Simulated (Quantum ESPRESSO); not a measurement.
# Phonons of Al

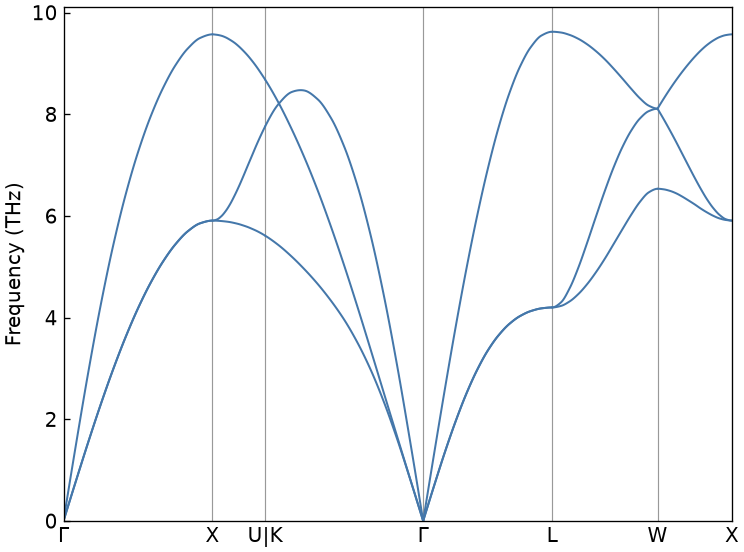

Aluminum (Al, space group Fm3̄m, No. 225), a = 4.036 Å. Frequencies computed with PBE in Quantum ESPRESSO from force constants that density-functional perturbation theory gave on 4 × 4 × 4 wavevectors, at the computed lattice constants.

The highest frequency on these lines is 9.62 THz, at L. The slopes of the acoustic branches next to Γ give speeds of sound towards X of 3.8 km/s for the two transverse waves and 7.2 km/s for the longitudinal one. Along Γ–X, for example, the two lowest branches coincide: they are the transverse acoustic pair, which reaches 5.91 THz at X.

| point | frequencies (THz) |
| --- | --- |
| Γ | 0.00 (3×) |
| X | 5.91 (2×), 9.57 |
| U, K | 5.61, 7.76, 8.68 |
| L | 4.20 (2×), 9.62 |
| W | 6.54, 8.11 (2×) |

Measured cost of this study's runs, whether or not they are used above (PBE, Al, 1 atom, k-mesh 16×16×16, cutoff 40 Ry, q-mesh 4×4×4), on shared hosts:

| program | run | hardware | wall time |
| --- | --- | --- | --- |
| Quantum ESPRESSO's ph.x | phonons by linear response | 4 MPI ranks of Intel Xeon at 2.70GHz | 39 min |
| Quantum ESPRESSO's matdyn.x | phonon dispersion | 1 thread of Intel Xeon at 2.70GHz | 0.72 s |

Each time is that of one step. Some steps read the files of earlier runs, which need not all be listed here.

[This study's Quantum ESPRESSO runs used version 7.5.]
